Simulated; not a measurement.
# [ReS4]-: a spread of methods and bases

How do the results and run time of [ReS4]- respond when the settings are drawn wide?

Program: an electronic-structure code, Gaussian basis. Level of theory: the settings change from run to run. These are calculated values, not measurements.

### 1 The relaxed structure

The structure was relaxed beforehand with PBE0-D4/def2-SVPD. Re takes a core potential in def2 sets; no spin-orbit term is included.

5 atoms, charge -1, spin multiplicity 1.

Atoms are counted from 1 here; the program's logs count them from 0.

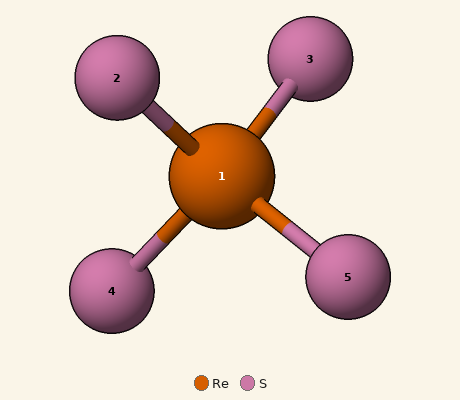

The geometry (rhenium orange, sulfur pink); atoms are numbered from 1 in the order of the file.

### 2 r2SCAN0/def2-TZVPP

Set apart from the defaults: charge 0, multiplicity 2.

File in.yaml:

```yaml
crystal:
  periodic: [false, false, false]
  atoms:
    - {symbol: Re, position_ang: [0.000012, -0.000047, 0.000066]}
    - {symbol: S, position_ang: [0.010549, -0.015628, 2.149379]}
    - {symbol: S, position_ang: [2.023083, 0.008745, -0.725900]}
    - {symbol: S, position_ang: [-1.021382, 1.758156, -0.696574]}
    - {symbol: S, position_ang: [-1.012261, -1.751226, -0.726981]}
basis:
  gaussian: {orbitals: def2-TZVPP}
magnetization: {spin_polarized: true, initial_magnetization: 1}
hamiltonian: {xc: {name: r2SCAN0}}
scf: {omitted_lower_state_checks: [starts]}
```

Launch:

```sh
$ dft run in.yaml --threads 4 --pin off --events-out ev --progress --plain --max-ram 3916MiB
```

Output:

```text
Functional definition: r2SCAN0
  name "r2SCAN0"
  cite "Bursch, Neugebauer, Ehlert & Grimme, J. Chem. Phys. 156, 134105 (2022) doi:10.1063/5.0086040"
  cite "Furness, Kaplan, Ning, Perdew & Sun, J. Phys. Chem. Lett. 11, 8208 (2020) doi:10.1021/acs.jpclett.0c02405"
  cite "Furness, Kaplan, Ning, Perdew & Sun, J. Phys. Chem. Lett. 11, 9248 (2020) doi:10.1021/acs.jpclett.0c03077"
  parent r2scan
  parameter a = 0.25
  parameter k0 = 0.174
  parameter k1 = 0.065
  parameter a1 = 4.9479
  exchange = (1 - a)*r2scan_x(k0 = k0, k1 = k1, a1 = a1) + a*exact_x
  correlation = r2scan_c
these checks for a lower state are left out or cut short: starts
1655 factors; their error is unknown
mean field evaluation 1: about -45471.8150 eV, gradient 1.5e1 eV
mean field evaluation 2: about -45467.9717 eV, gradient 3.4e1 eV
mean field evaluation 4: about -45472.7882 eV, gradient 1.1e0 eV
mean field evaluation 8: about -45472.8331 eV, gradient 4.7e-1 eV
mean field evaluation 16: about -45472.8949 eV, gradient 5.4e-2 eV
mean field -45472.92526824 eV, -1671.0991809520 hartree, gradient 5.0e-6 eV, S^2 0.873129; 0 other end points of the search recorded, 0 dependent functions left out
reference -45472.92527768 eV, -1671.0991812990 hartree; 40, 39 occupied and 184, 185 virtual orbitals, 1655 factors
Total energy: -45472.92527768 eV, -1671.0991812990 hartree
Checks for a lower state left out: starts
```

Wall time 63 s (4 threads of Arm Neoverse V1, shared host); peak memory 1.6 GiB.

⟨S²⟩ 0.873. The spin excess of 0.12 shows a contaminated determinant.

### 3 r2SCANh/def2-mTZVPP

Set apart from the defaults: D3(BJ) with three-body dispersion.

in.yaml, as its differences from that of step 2:

```diff
@@ -9,5 +9,5 @@
 basis:
-  gaussian: {orbitals: def2-TZVPP}
-magnetization: {spin_polarized: true, initial_magnetization: 1}
-hamiltonian: {xc: {name: r2SCAN0}}
+  gaussian: {orbitals: def2-mTZVPP}
+total_charge: -1
+hamiltonian: {xc: {name: r2SCANh}, dispersion: d3bjatm}
 scf: {omitted_lower_state_checks: [starts]}
```

The command is unchanged.

Output, cut to the lines that bear on the results:

```text
Functional definition: r2SCANh
  name "r2SCANh"
  cite "Bursch, Neugebauer, Ehlert & Grimme, J. Chem. Phys. 156, 134105 (2022) doi:10.1063/5.0086040"
  cite "Furness, Kaplan, Ning, Perdew & Sun, J. Phys. Chem. Lett. 11, 8208 (2020) doi:10.1021/acs.jpclett.0c02405"
  cite "Furness, Kaplan, Ning, Perdew & Sun, J. Phys. Chem. Lett. 11, 9248 (2020) doi:10.1021/acs.jpclett.0c03077"
  parent r2scan
[...]
1307 factors; their error is unknown
[...]
mean field -45477.76111014 eV, -1671.2768948641 hartree, gradient 4.7e-6 eV, S^2 0.000000; 0 other end points of the search recorded, 0 dependent functions left out
reference -45477.76111901 eV, -1671.2768951900 hartree; 40, 40 occupied and 104, 104 virtual orbitals, 1307 factors
Total energy: -45477.85957806 eV, -1671.2805134932 hartree
Checks for a lower state left out: starts
```

It took 5 s on 4 threads of Arm Neoverse V1, shared host.

### 4 wPBEh/def2-TZVP

Set apart from the defaults: multiplicity 3, atoms shaken by 0.08 Å, relativity set to none, the search for lower states set to light.

File in.yaml:

```yaml
crystal:
  periodic: [false, false, false]
  atoms:
    - {symbol: Re, position_ang: [0.137630, -0.017214, 0.031867]}
    - {symbol: S, position_ang: [0.088261, -0.009790, 2.140539]}
    - {symbol: S, position_ang: [2.024368, 0.007781, -0.712574]}
    - {symbol: S, position_ang: [-1.011450, 1.834481, -0.661269]}
    - {symbol: S, position_ang: [-1.035013, -1.741845, -0.778381]}
basis:
  gaussian: {orbitals: def2-TZVP}
total_charge: -1
magnetization: {spin_polarized: true, initial_magnetization: 2}
hamiltonian: {xc: {name: wPBEh}, pseudopotentials: {relativity: none}}
scf: {lower_state_search: light}
output: {forces: true}
```

Same command.

Output, cut to the lines that bear on the results:

```text
Functional definition: wPBEh
  name "wPBEh"
  cite "Heyd, Scuseria & Ernzerhof, J. Chem. Phys. 118, 8207 (2003) doi:10.1063/1.1564060"
  cite "Krukau, Vydrov, Izmaylov & Scuseria, J. Chem. Phys. 125, 224106 (2006) doi:10.1063/1.2404663"
  cite "Heyd & Scuseria, J. Chem. Phys. 120, 7274 (2004) doi:10.1063/1.1668634"
  cite "Ernzerhof & Perdew, J. Chem. Phys. 109, 3313 (1998) doi:10.1063/1.476928"
  cite "Perdew, Burke & Ernzerhof, Phys. Rev. Lett. 77, 3865 (1996) doi:10.1103/PhysRevLett.77.3865"
  parent pbe
[...]
1479 factors; their error is unknown
85 factors; integrals over basis functions are off by at most 2.6e-7 eV
[...]
mean field -45465.88744698 eV, -1670.8405457910 hartree, gradient 5.1e-6 eV, S^2 2.014465; 10 other end points of the search recorded, 0 dependent functions left out
[...]
reference -45465.88747872 eV, -1670.8405469574 hartree; 41, 39 occupied and 147, 149 virtual orbitals, 1479 factors
Total energy: -45465.88747872 eV, -1670.8405469574 hartree
Atom 0 at     0.137630    -0.017214     0.031867 Å, force    -3.498383     0.547415     0.619403 eV/Å
Atom 1 at     0.088261    -0.009790     2.140539 Å, force    -0.018758    -0.108851     0.956793 eV/Å
Atom 2 at     2.024368     0.007781    -0.712574 Å, force     3.357059     0.008181    -1.452896 eV/Å
Atom 3 at    -1.011450     1.834481    -0.661269 Å, force     0.199720    -0.964689    -0.047552 eV/Å
Atom 4 at    -1.035013    -1.741845    -0.778381 Å, force    -0.039637     0.517945    -0.075749 eV/Å
Dipole moment:     0.196291     0.009027     0.028454 e Å
```

Wall time 42 s (4 threads of Arm Neoverse V1, shared host); peak memory 1.3 GiB.

Largest force 3.658 eV/Å, ⟨S²⟩ 2.014.

### 5 The runs in one table

| level | charge | multiplicity | geometry | functions | energy (eV) | time |
| --- | --- | --- | --- | --- | --- | --- |
| r2SCAN0/def2-TZVPP | 0 | 2 | relaxed | 224 | -45472.925 | 63 s |
| r2SCANh/def2-mTZVPP | -1 | 1 | relaxed | 144 | -45477.860 | 5 s |
| wPBEh/def2-TZVP | -1 | 3 | shaken | 188 | -45465.887 | 42 s |

### 6 Outcome

```
quantity                     value
    runs                         3
quickest  r2SCANh/def2-mTZVPP, 5 s
 slowest  r2SCAN0/def2-TZVPP, 63 s
```

What this shows: The runs differ in state or geometry as well as level, so their energies can't be set against each other. r2SCAN0/def2-TZVPP took 13 times as long as r2SCANh/def2-mTZVPP. The jobs differ in tasks and options as well as level.
